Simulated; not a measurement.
LuCoGe$_{2}$: geometry relaxation (part 1 of 2)

LuCoGe$_{2}$ (8 atoms in the cell), computed with DFT r2SCAN, scalar-relativistic, plane waves, PAW, no spin polarisation.

The structure derives from a Materials Project entry. It belongs to a series of runs on one base structure; here: Yb -> Lu on all its sites, cell and atoms relaxed.

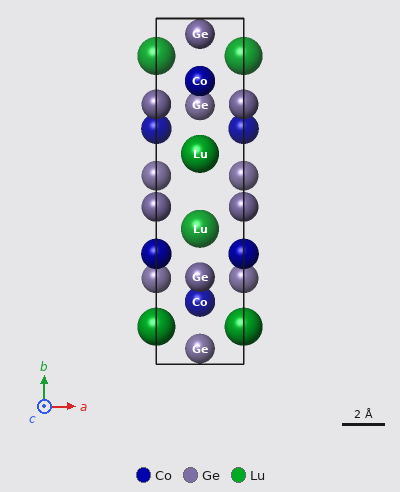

Fig. 1: The input geometry (spheres-only view of the cell 2 times as large as that of the calculation, set on its symmetry axes, along the c axis). An atom can appear more than once, as a periodic image.

## The input
```yaml
crystal:
  lattice:
    - [2.0897345037, -8.2791998023, 0.0]
    - [2.0897345037, 8.2791998023, 0.0]
    - [0.0, 0.0, 4.0492370985]
  atoms:
    - { symbol: Co, position: [0.6809432655, 0.3190567345, 0.75] }
    - { symbol: Co, position: [0.3190567345, 0.6809432655, 0.25] }
    - { symbol: Ge, position: [0.5451306538, 0.4548693462, 0.75] }
    - { symbol: Ge, position: [0.4548693462, 0.5451306538, 0.25] }
    - { symbol: Ge, position: [0.2484076134, 0.7515923866, 0.75] }
    - { symbol: Ge, position: [0.7515923866, 0.2484076134, 0.25] }
    - { symbol: Lu, position: [0.8916210197, 0.1083789803, 0.75] }
    - { symbol: Lu, position: [0.1083789803, 0.8916210197, 0.25] }
basis:
  ecutwfc: 500
kpoints:
  mp_grid: { grid: [8, 8, 8] }
hamiltonian:
  xc: r2scan
scf:
  occupations: { method: gaussian, width: 0.05 }
output:
  forces: true
  stress: true
  eigenvalues: true
relax:
  adjacent_minimum: "off"
  f_tol: 0.01
  max_steps: 50
  cell: { stress_tol: 0.1 }
```

Run on 8 threads of Arm Neoverse V2, 24 GiB of memory available, shared host.

Launch command:
```bash
dft run input.yaml --threads 8 --pin off --max-ram 14336MiB --backend cpu --events-out ev --progress --plain --runs-dir out
```

## Output
```
basis.fft_grid_basis auto: the FFT boxes are laid along the combinations [[1, 1, 0], [0, 1, 0], [0, 0, 1]] of the cell's own vectors, 4.179, 8.539 and 4.049 Å long. The dense box has 32×64×30 points. Along the cell's own vectors, as sized, it would have 64×64×30, 2.00 times as many. Of the 8 symmetry operations that the crystal satisfies within crystal.symmetry.tolerance (time reversal apart; of a slab, those that keep its plane) the dense box along the cell's own vectors carries 8, and the one as laid loses 4 of those. basis.fft_grid_basis: typed keeps the cell's own vectors: state it where this run's energies or levels are differenced outside the engine with another run's, or held beside a run that keeps those vectors.
Engine: dft, aarch64-unknown-linux-gnu
Pseudopotentials: kind: paw
Pseudopotential: Co, paw, valence charge 17, recommended cutoff 500 eV (meta_gga), Co.paw
Pseudopotential: Ge, paw, valence charge 14, recommended cutoff 500 eV (meta_gga), Ge.paw
Pseudopotential: Lu, paw, valence charge 25, recommended cutoff 500 eV (meta_gga), Lu.paw
Functional definition: r2SCAN
  parameter k0 = 0.174
  parameter k1 = 0.065
  parameter a1 = 4.9479
  exchange = r2scan_x(k0 = k0, k1 = k1, a1 = a1)
  correlation = r2scan_c
Crystal: 8 atoms, lattice volume = 140.114 Å³
Basis set: ecut = 500 eV, 3563 PW (Γ), FFT grids on a1+a2, a2, a3, exchange–correlation on 128×256×120 points (64 copies of the dense FFT grid, shifted against one another)
Bands: 84, of which v1, the nominal top of the filled ones, is band 70 counted from 1 (69 counted from 0)
Symmetry: 8 space group operations
Space group: Cmcm (ITA 63), of the structure as read, at distance tolerance 5.2e-5 Å
k-points: 105 of 512
Non-local potential: Co, projectors of the file, l = 0: 3, l = 1: 2, l = 2: 3, l = 3: 1
Non-local potential: Ge, projectors of the file, l = 0: 2, l = 1: 2, l = 2: 3, l = 3: 1
Non-local potential: Lu, projectors of the file, l = 0: 3, l = 1: 2, l = 2: 2, l = 3: 3
PAW form: soft (Blöchl's): semilocal exchange-correlation on the pseudo side does not see the compensation charge
PAW frozen core: Co, regenerated for the run's functional (the file was generated under x = pbe(κ = 0.804, μ = 0.2195149727645171), c = pbe(β = 0.06672455060314922))
PAW frozen core: Ge, regenerated for the run's functional (the file was generated under x = pbe(κ = 0.804, μ = 0.2195149727645171), c = pbe(β = 0.06672455060314922))
PAW frozen core: Lu, regenerated for the run's functional (the file was generated under x = pbe(κ = 0.804, μ = 0.2195149727645171), c = pbe(β = 0.06672455060314922))
PAW one-centre angular grid: Co, 590 points (default); XC on 160 Gauss nodes
PAW one-centre angular grid: Ge, 590 points (default); XC on 160 Gauss nodes
PAW one-centre angular grid: Lu, 974 points (default); XC on 160 Gauss nodes
Initial density: superposition of atomic densities (neutral atoms: chi_scale 0, normalization atom), corrected by the library's trained network
Initial wavefunctions: pseudopotential atomic-orbital guess
Functional: x = r2scan, c = r2scan; τ floored in thin density (d = 2e-4 eV/Å³)
SCF iter   1: F=—  HF=-56966.101955 eV  |F-HF|=—  |Δ(HF+E_count)|=         —  Δρ=1.75e-2  dr2=3.95e-1  dr2_τ=1.13e-1  ethr=1.77e-3  ⟨swp⟩=5.0  Hψ=37802  notcnv=0
preconditioner: auto → Kerker (q_TF=auto, 2.728 Å⁻¹)  [metal: Δε(μ)=0.004 eV  Ē_g=17.224 eV  σ=0.050 eV  W_gap=0.04  n_scr=44 (ndim 8)  ℏωp=34.4 eV  f_vac=0.000  D(μ)=2.71/eV (n_scr^D=14)]
SCF iter   2: F=—  HF=-56966.234080 eV  |F-HF|=—  |Δ(HF+E_count)|=   1.32e-1  Δρ=1.91e-2  dr2=3.15e-1  dr2_τ=9.23e-3  ethr=2.82e-4  ⟨swp⟩=3.4  Hψ=18946  notcnv=0  defer=805
SCF iter   3: F=—  HF=-56966.190049 eV  |F-HF|=—  |Δ(HF+E_count)|=   4.40e-2  Δρ=9.85e-3  dr2=1.54e-1  dr2_τ=6.91e-4  ethr=2.25e-4  ⟨swp⟩=3.0  Hψ=14077  notcnv=0  defer=805
SCF iter   4: F=—  HF=-56966.183955 eV  |F-HF|=—  |Δ(HF+E_count)|=   6.09e-3  Δρ=3.98e-3  dr2=3.59e-2  dr2_τ=7.63e-4  ethr=1.10e-4  ⟨swp⟩=2.0  Hψ=11103  notcnv=0  defer=807
SCF iter   5: F=—  HF=-56966.182857 eV  |F-HF|=—  |Δ(HF+E_count)|=   1.10e-3  Δρ=2.73e-3  dr2=9.18e-3  dr2_τ=1.28e-4  ethr=2.56e-5  ⟨swp⟩=2.1  Hψ=13926  notcnv=0  defer=807
SCF iter   6: F=—  HF=-56966.183073 eV  |F-HF|=—  |Δ(HF+E_count)|=   2.16e-4  Δρ=1.40e-3  dr2=2.37e-3  dr2_τ=1.02e-4  ethr=6.55e-6  ⟨swp⟩=2.0  Hψ=12487  notcnv=0  defer=807
SCF iter   7: F=—  HF=-56966.183109 eV  |F-HF|=—  |Δ(HF+E_count)|=   3.59e-5  Δρ=1.40e-3  dr2=2.26e-3  dr2_τ=1.48e-5  ethr=1.69e-6  ⟨swp⟩=2.1  Hψ=15595  notcnv=0  defer=807
SCF iter   8: F=—  HF=-56966.183018 eV  |F-HF|=—  |Δ(HF+E_count)|=   9.12e-5  Δρ=2.65e-4  dr2=1.55e-4  dr2_τ=1.24e-5  ethr=1.61e-6  ⟨swp⟩=2.0  Hψ=9370  notcnv=0  defer=807
SCF iter   9: F=—  HF=-56966.183020 eV  |F-HF|=—  |Δ(HF+E_count)|=   2.11e-6  Δρ=5.86e-5  dr2=1.53e-5  dr2_τ=1.43e-7  ethr=1.11e-7  ⟨swp⟩=2.0  Hψ=15079  notcnv=0  defer=807
SCF iter  10: F=—  HF=-56966.183024 eV  |F-HF|=—  |Δ(HF+E_count)|=   3.48e-6  Δρ=1.56e-4  dr2=3.31e-5  dr2_τ=2.11e-7  ethr=1.09e-8  ⟨swp⟩=2.0  Hψ=15369  notcnv=0  defer=808
SCF iter  11: F=—  HF=-56966.183022 eV  |F-HF|=—  |Δ(HF+E_count)|=   1.37e-6  Δρ=2.33e-5  dr2=6.79e-7  dr2_τ=5.13e-8  ethr=1.09e-8  ⟨swp⟩=2.0  Hψ=10446  notcnv=0  defer=808
SCF iter  12: F=—  HF=-56966.183022 eV  |F-HF|=—  |Δ(HF+E_count)|=   1.06e-7  Δρ=1.91e-5  dr2=4.07e-7  dr2_τ=6.78e-9  ethr=4.85e-10  ⟨swp⟩=2.0  Hψ=15277  notcnv=0  defer=808
SCF iter  13: F=-56966.183022 eV  HF=-56966.183022 eV  |F-HF|=6.23e-8  |Δ(HF+E_count)|=   5.91e-8  Δρ=6.52e-6  dr2=4.96e-8  dr2_τ=1.59e-9  ethr=7.14e-11  ⟨swp⟩=11.6  Hψ=55663  notcnv=0
SCF 1 converged in 13 iterations: F = -56966.183022 eV  dr2 = 4.96e-8
  greatest PAW one-centre occupation: 1.003 electrons in one spin orbital (limit 2), on the Co atom at site 1 (counted from 0), in its partial waves of l = 1
relax step   1: F+E_penalty+E_count = -56966.18302191 eV  Δ(F+E_penalty+E_count) = +0.000e0 eV  max|allowed force component| = 3.148e-1 eV/Å  Δτ_max = 0.0000 Å  P = -3.967 GPa  Ω = 140.114 Å³  (13 SCF iters, dr2 threshold 1.00e-7 eV, accepted)
Crystal: 8 atoms, lattice volume = 134.786 Å³
Basis set: ecut = 500 eV, 3443 PW (Γ), FFT grids on a1+a2, a2, a3, exchange–correlation on 128×256×120 points (64 copies of the dense FFT grid, shifted against one another)
Initial density: handed on by an earlier stage of this run
Initial wavefunctions: those handed on with the density
iter 1 solved again at ethr=4.36e-4 eV; its pass at ethr=3.10e-3 eV (dr2=6.10e-1 eV) is discarded
SCF iter   1: F=—  HF=-56965.525526 eV  |F-HF|=—  |Δ(HF+E_count)|=         —  Δρ=1.27e-2  dr2=6.09e-1  dr2_τ=2.33e0  ethr=4.36e-4  ⟨swp⟩=2.2  Hψ=49892  notcnv=0
preconditioner: auto → Kerker (q_TF=auto, 2.746 Å⁻¹)  [metal: Δε(μ)=0.022 eV  Ē_g=17.160 eV  σ=0.050 eV  W_gap=0.24  n_scr=44 (ndim 8)  ℏωp=35.0 eV  f_vac=0.000  D(μ)=2.14/eV (n_scr^D=10)]
SCF iter   2: F=—  HF=-56966.324975 eV  |F-HF|=—  |Δ(HF+E_count)|=   7.99e-1  Δρ=8.05e-3  dr2=2.45e-1  dr2_τ=1.76e-3  ethr=4.35e-4  ⟨swp⟩=3.9  Hψ=19152  notcnv=0
SCF iter   3: F=—  HF=-56966.335162 eV  |F-HF|=—  |Δ(HF+E_count)|=   1.02e-2  Δρ=2.13e-2  dr2=6.07e-1  dr2_τ=3.03e-3  ethr=1.75e-4  ⟨swp⟩=3.3  Hψ=16101  notcnv=0  defer=10  recentre
SCF iter   4: F=—  HF=-56966.290161 eV  |F-HF|=—  |Δ(HF+E_count)|=   4.50e-2  Δρ=3.94e-3  dr2=3.87e-2  dr2_τ=8.67e-4  ethr=1.75e-4  ⟨swp⟩=3.0  Hψ=12628  notcnv=0  defer=683
SCF iter   5: F=—  HF=-56966.289829 eV  |F-HF|=—  |Δ(HF+E_count)|=   3.32e-4  Δρ=2.23e-3  dr2=1.50e-2  dr2_τ=7.50e-4  ethr=2.77e-5  ⟨swp⟩=3.0  Hψ=16011  notcnv=0  defer=814
SCF iter   6: F=—  HF=-56966.286076 eV  |F-HF|=—  |Δ(HF+E_count)|=   3.75e-3  Δρ=1.05e-3  dr2=1.73e-3  dr2_τ=2.35e-4  ethr=1.07e-5  ⟨swp⟩=2.0  Hψ=15196  notcnv=0  defer=814
SCF iter   7: F=—  HF=-56966.285835 eV  |F-HF|=—  |Δ(HF+E_count)|=   2.41e-4  Δρ=7.27e-4  dr2=1.06e-3  dr2_τ=3.27e-5  ethr=1.23e-6  ⟨swp⟩=2.0  Hψ=15784  notcnv=0  defer=807
SCF iter   8: F=—  HF=-56966.286090 eV  |F-HF|=—  |Δ(HF+E_count)|=   2.55e-4  Δρ=4.39e-4  dr2=2.18e-4  dr2_τ=8.82e-6  ethr=7.59e-7  ⟨swp⟩=2.0  Hψ=15236  notcnv=0  defer=807
SCF iter   9: F=—  HF=-56966.286122 eV  |F-HF|=—  |Δ(HF+E_count)|=   3.16e-5  Δρ=1.25e-4  dr2=2.12e-5  dr2_τ=1.00e-6  ethr=1.55e-7  ⟨swp⟩=2.0  Hψ=13993  notcnv=0  defer=807
SCF iter  10: F=—  HF=-56966.286132 eV  |F-HF|=—  |Δ(HF+E_count)|=   1.03e-5  Δρ=9.71e-5  dr2=1.55e-5  dr2_τ=1.19e-7  ethr=1.52e-8  ⟨swp⟩=2.0  Hψ=14645  notcnv=0  defer=807
SCF iter  11: F=—  HF=-56966.286134 eV  |F-HF|=—  |Δ(HF+E_count)|=   2.05e-6  Δρ=1.38e-4  dr2=1.93e-5  dr2_τ=1.86e-7  ethr=1.10e-8  ⟨swp⟩=2.0  Hψ=13836  notcnv=0  defer=807
SCF iter  12: F=—  HF=-56966.286134 eV  |F-HF|=—  |Δ(HF+E_count)|=   4.92e-7  Δρ=5.20e-5  dr2=3.22e-6  dr2_τ=1.78e-7  ethr=1.10e-8  ⟨swp⟩=2.0  Hψ=9530  notcnv=0  defer=807
SCF iter  13: F=—  HF=-56966.286134 eV  |F-HF|=—  |Δ(HF+E_count)|=   3.16e-7  Δρ=2.75e-5  dr2=8.68e-7  dr2_τ=1.55e-8  ethr=2.30e-9  ⟨swp⟩=2.0  Hψ=14854  notcnv=0  defer=807
SCF iter  14: F=-56966.286134 eV  HF=-56966.286134 eV  |F-HF|=2.32e-7  |Δ(HF+E_count)|=   5.03e-9  Δρ=1.56e-5  dr2=2.75e-7  dr2_τ=3.74e-9  ethr=5.71e-10  ⟨swp⟩=10.8  Hψ=52203  notcnv=0
SCF 2 converged in 14 iterations: F = -56966.286134 eV  dr2 = 2.75e-7
relax step   2: F+E_penalty+E_count = -56966.28613363 eV  Δ(F+E_penalty+E_count) = -1.031e-1 eV  max|allowed force component| = 2.963e-1 eV/Å  Δτ_max = 0.1002 Å  P = +0.775 GPa  Ω = 134.786 Å³  energy of the carried Pulay correction = +2.574e-3 eV  (14 SCF iters, dr2 threshold 8.00e-7 eV, accepted)
Crystal: 8 atoms, lattice volume = 135.141 Å³
iter 1 solved again at ethr=1.95e-4 eV; its pass at ethr=3.10e-3 eV (dr2=2.73e-1 eV) is discarded
SCF iter   1: F=—  HF=-56966.110867 eV  |F-HF|=—  |Δ(HF+E_count)|=         —  Δρ=6.99e-3  dr2=2.67e-1  dr2_τ=5.58e-1  ethr=1.95e-4  ⟨swp⟩=2.2  Hψ=33907  notcnv=0
preconditioner: auto → Kerker (q_TF=auto, 2.744 Å⁻¹)  [metal: Δε(μ)=0.013 eV  Ē_g=17.145 eV  σ=0.050 eV  W_gap=0.14  n_scr=44 (ndim 8)  ℏωp=35.0 eV  f_vac=0.000  D(μ)=2.17/eV (n_scr^D=10)]
SCF iter   2: F=—  HF=-56966.320184 eV  |F-HF|=—  |Δ(HF+E_count)|=   2.09e-1  Δρ=5.98e-3  dr2=1.10e-1  dr2_τ=5.01e-4  ethr=1.91e-4  ⟨swp⟩=3.2  Hψ=18264  notcnv=0
SCF iter   3: F=—  HF=-56966.324313 eV  |F-HF|=—  |Δ(HF+E_count)|=   4.13e-3  Δρ=1.39e-2  dr2=2.88e-1  dr2_τ=1.04e-3  ethr=7.82e-5  ⟨swp⟩=3.2  Hψ=18657  notcnv=0  recentre
SCF iter   4: F=—  HF=-56966.305780 eV  |F-HF|=—  |Δ(HF+E_count)|=   1.85e-2  Δρ=2.02e-3  dr2=2.46e-2  dr2_τ=1.39e-4  ethr=7.82e-5  ⟨swp⟩=2.4  Hψ=12037  notcnv=0  defer=603
SCF iter   5: F=—  HF=-56966.304522 eV  |F-HF|=—  |Δ(HF+E_count)|=   1.26e-3  Δρ=9.43e-4  dr2=4.80e-3  dr2_τ=1.14e-4  ethr=1.76e-5  ⟨swp⟩=2.9  Hψ=13165  notcnv=0  defer=808
SCF iter   6: F=—  HF=-56966.302687 eV  |F-HF|=—  |Δ(HF+E_count)|=   1.83e-3  Δρ=9.33e-4  dr2=7.60e-4  dr2_τ=1.30e-4  ethr=3.43e-6  ⟨swp⟩=2.0  Hψ=15131  notcnv=0  defer=808
SCF iter   7: F=—  HF=-56966.303030 eV  |F-HF|=—  |Δ(HF+E_count)|=   3.43e-4  Δρ=4.54e-4  dr2=2.92e-4  dr2_τ=1.58e-5  ethr=5.43e-7  ⟨swp⟩=2.0  Hψ=13671  notcnv=0  defer=808
SCF iter   8: F=—  HF=-56966.303156 eV  |F-HF|=—  |Δ(HF+E_count)|=   1.26e-4  Δρ=2.04e-4  dr2=4.65e-5  dr2_τ=5.70e-6  ethr=2.09e-7  ⟨swp⟩=2.0  Hψ=15290  notcnv=0  defer=808
SCF iter   9: F=—  HF=-56966.303162 eV  |F-HF|=—  |Δ(HF+E_count)|=   6.48e-6  Δρ=1.40e-4  dr2=2.38e-5  dr2_τ=1.48e-6  ethr=3.32e-8  ⟨swp⟩=2.0  Hψ=13984  notcnv=0  defer=808
SCF iter  10: F=—  HF=-56966.303172 eV  |F-HF|=—  |Δ(HF+E_count)|=   1.01e-5  Δρ=3.08e-5  dr2=2.34e-6  dr2_τ=7.24e-8  ethr=1.70e-8  ⟨swp⟩=2.0  Hψ=14443  notcnv=0  defer=808
SCF iter  11: F=—  HF=-56966.303173 eV  |F-HF|=—  |Δ(HF+E_count)|=   1.15e-6  Δρ=5.79e-5  dr2=3.85e-6  dr2_τ=3.31e-8  ethr=5.71e-10  ⟨swp⟩=11.0  Hψ=52833  notcnv=0
SCF iter  12: F=-56966.303173 eV  HF=-56966.303173 eV  |F-HF|=2.59e-7  |Δ(HF+E_count)|=   2.07e-7  Δρ=2.08e-5  dr2=3.83e-7  dr2_τ=1.01e-8  ethr=5.71e-10  ⟨swp⟩=5.0  Hψ=41917  notcnv=0
SCF 3 converged in 12 iterations: F = -56966.303173 eV  dr2 = 3.83e-7
relax step   3: F+E_penalty+E_count = -56966.30317279 eV  Δ(F+E_penalty+E_count) = -1.704e-2 eV  max|allowed force component| = 7.658e-2 eV/Å  Δτ_max = 0.0575 Å  P = -0.017 GPa  Ω = 135.141 Å³  energy of the carried Pulay correction = +2.399e-3 eV  (12 SCF iters, dr2 threshold 8.00e-7 eV, accepted)
Crystal: 8 atoms, lattice volume = 135.131 Å³
iter 1 solved again at ethr=6.07e-7 eV; its pass at ethr=3.10e-3 eV (dr2=8.50e-4 eV) is discarded
SCF iter   1: F=—  HF=-56966.302249 eV  |F-HF|=—  |Δ(HF+E_count)|=         —  Δρ=5.30e-4  dr2=8.32e-4  dr2_τ=3.43e-3  ethr=6.07e-7  ⟨swp⟩=3.1  Hψ=38436  notcnv=0
preconditioner: auto → Kerker (q_TF=auto, 2.744 Å⁻¹)  [metal: Δε(μ)=0.007 eV  Ē_g=17.148 eV  σ=0.050 eV  W_gap=0.08  n_scr=44 (ndim 8)  ℏωp=35.0 eV  f_vac=0.000  D(μ)=2.00/eV (n_scr^D=10)]
SCF iter   2: F=—  HF=-56966.303856 eV  |F-HF|=—  |Δ(HF+E_count)|=   1.61e-3  Δρ=3.64e-4  dr2=3.05e-4  dr2_τ=3.02e-6  ethr=5.94e-7  ⟨swp⟩=2.0  Hψ=15629  notcnv=0
SCF iter   3: F=—  HF=-56966.303864 eV  |F-HF|=—  |Δ(HF+E_count)|=   8.56e-6  Δρ=8.81e-4  dr2=1.01e-3  dr2_τ=4.77e-6  ethr=2.18e-7  ⟨swp⟩=2.0  Hψ=16077  notcnv=0  recentre
SCF iter   4: F=—  HF=-56966.303794 eV  |F-HF|=—  |Δ(HF+E_count)|=   7.07e-5  Δρ=1.21e-4  dr2=5.01e-5  dr2_τ=9.65e-7  ethr=2.18e-7  ⟨swp⟩=2.0  Hψ=10189  notcnv=0
SCF iter   5: F=—  HF=-56966.303791 eV  |F-HF|=—  |Δ(HF+E_count)|=   2.41e-6  Δρ=5.28e-5  dr2=1.02e-5  dr2_τ=6.11e-7  ethr=3.58e-8  ⟨swp⟩=2.0  Hψ=14603  notcnv=0
SCF iter   6: F=—  HF=-56966.303790 eV  |F-HF|=—  |Δ(HF+E_count)|=   9.91e-7  Δρ=4.55e-5  dr2=2.14e-6  dr2_τ=2.17e-7  ethr=7.27e-9  ⟨swp⟩=2.0  Hψ=14474  notcnv=0
SCF iter   7: F=—  HF=-56966.303790 eV  |F-HF|=—  |Δ(HF+E_count)|=   5.15e-7  Δρ=3.03e-5  dr2=1.27e-6  dr2_τ=6.78e-8  ethr=1.53e-9  ⟨swp⟩=2.0  Hψ=14526  notcnv=0
SCF iter   8: F=-56966.303790 eV  HF=-56966.303790 eV  |F-HF|=1.66e-7  |Δ(HF+E_count)|=   3.96e-7  Δρ=1.23e-5  dr2=2.22e-7  dr2_τ=7.97e-9  ethr=2.62e-10  ⟨swp⟩=6.6  Hψ=48771  notcnv=0
SCF 4 converged in 8 iterations: F = -56966.303790 eV  dr2 = 2.22e-7
relax step   4: F+E_penalty+E_count = -56966.30379003 eV  Δ(F+E_penalty+E_count) = -6.172e-4 eV  max|allowed force component| = 2.745e-2 eV/Å  Δτ_max = 0.0040 Å  P = +0.014 GPa  Ω = 135.131 Å³  energy of the carried Pulay correction = +2.404e-3 eV  (8 SCF iters, dr2 threshold 3.67e-7 eV, accepted)
Crystal: 8 atoms, lattice volume = 135.140 Å³
iter 1 solved again at ethr=4.48e-8 eV; its pass at ethr=3.10e-3 eV (dr2=6.27e-5 eV) is discarded
SCF iter   1: F=—  HF=-56966.303760 eV  |F-HF|=—  |Δ(HF+E_count)|=         —  Δρ=1.39e-4  dr2=6.00e-5  dr2_τ=2.76e-4  ethr=4.48e-8  ⟨swp⟩=2.9  Hψ=33476  notcnv=0
preconditioner: auto → Kerker (q_TF=auto, 2.744 Å⁻¹)  [metal: Δε(μ)=0.008 eV  Ē_g=17.148 eV  σ=0.050 eV  W_gap=0.09  n_scr=44 (ndim 8)  ℏωp=35.0 eV  f_vac=0.000  D(μ)=2.00/eV (n_scr^D=10)]
SCF iter   2: F=—  HF=-56966.303877 eV  |F-HF|=—  |Δ(HF+E_count)|=   1.16e-4  Δρ=9.56e-5  dr2=2.14e-5  dr2_τ=4.81e-7  ethr=4.28e-8  ⟨swp⟩=2.0  Hψ=16164  notcnv=0
SCF iter   3: F=—  HF=-56966.303866 eV  |F-HF|=—  |Δ(HF+E_count)|=   1.05e-5  Δρ=2.00e-4  dr2=5.64e-5  dr2_τ=2.15e-7  ethr=1.53e-8  ⟨swp⟩=2.0  Hψ=15729  notcnv=0  recentre
SCF iter   4: F=—  HF=-56966.303862 eV  |F-HF|=—  |Δ(HF+E_count)|=   3.87e-6  Δρ=2.59e-5  dr2=3.91e-6  dr2_τ=1.67e-7  ethr=1.53e-8  ⟨swp⟩=2.0  Hψ=10121  notcnv=0
SCF iter   5: F=—  HF=-56966.303862 eV  |F-HF|=—  |Δ(HF+E_count)|=   4.19e-7  Δρ=1.73e-5  dr2=4.09e-7  dr2_τ=1.95e-8  ethr=2.79e-9  ⟨swp⟩=2.0  Hψ=10346  notcnv=0
SCF iter   6: F=—  HF=-56966.303862 eV  |F-HF|=—  |Δ(HF+E_count)|=   2.55e-8  Δρ=9.19e-6  dr2=1.15e-7  dr2_τ=2.62e-9  ethr=2.92e-10  ⟨swp⟩=2.0  Hψ=16049  notcnv=0
SCF iter   7: F=—  HF=-56966.303862 eV  |F-HF|=—  |Δ(HF+E_count)|=   1.17e-8  Δρ=5.81e-6  dr2=5.73e-8  dr2_τ=1.59e-9  ethr=3.37e-11  ⟨swp⟩=6.1  Hψ=39720  notcnv=0
SCF iter   8: F=-56966.303862 eV  HF=-56966.303862 eV  |F-HF|=8.21e-9  |Δ(HF+E_count)|=   3.78e-9  Δρ=2.67e-6  dr2=1.54e-8  dr2_τ=1.87e-10  ethr=3.37e-11  ⟨swp⟩=5.0  Hψ=34351  notcnv=0
the search or the solves at the SCF's close seem to have found levels that the self-consistency loop had missed (the run counts 1). By its estimate they hold under 1e-12 electrons; where the run keeps them, the occupations were computed again with them
SCF 5 converged in 8 iterations: F = -56966.303862 eV  dr2 = 1.54e-8
relax step   5: F+E_penalty+E_count = -56966.30386180 eV  Δ(F+E_penalty+E_count) = -7.177e-5 eV  max|allowed force component| = 3.998e-3 eV/Å  Δτ_max = 0.0008 Å  P = +0.006 GPa  Ω = 135.140 Å³  energy of the carried Pulay correction = +2.400e-3 eV  (8 SCF iters, dr2 threshold 4.71e-8 eV, accepted)
Basis set: ecut = 500 eV, 3443 PW (Γ), FFT grids on a1+a2, a2, a3, exchange–correlation on 120×256×120 points (64 copies of the dense FFT grid, shifted against one another)
Initial wavefunctions: pseudopotential atomic-orbital guess (no wavefunctions were taken with the density)
iter 1 solved again at ethr=2.68e-8 eV; its pass at ethr=3.10e-3 eV (dr2=3.76e-5 eV) is discarded
```

Timing: the r2SCAN cell relaxation behind this (8 atoms in its input) took 3.6 min of wall time on 8 threads of Arm Neoverse V2. The machine was shared with other jobs. The program was a development build.
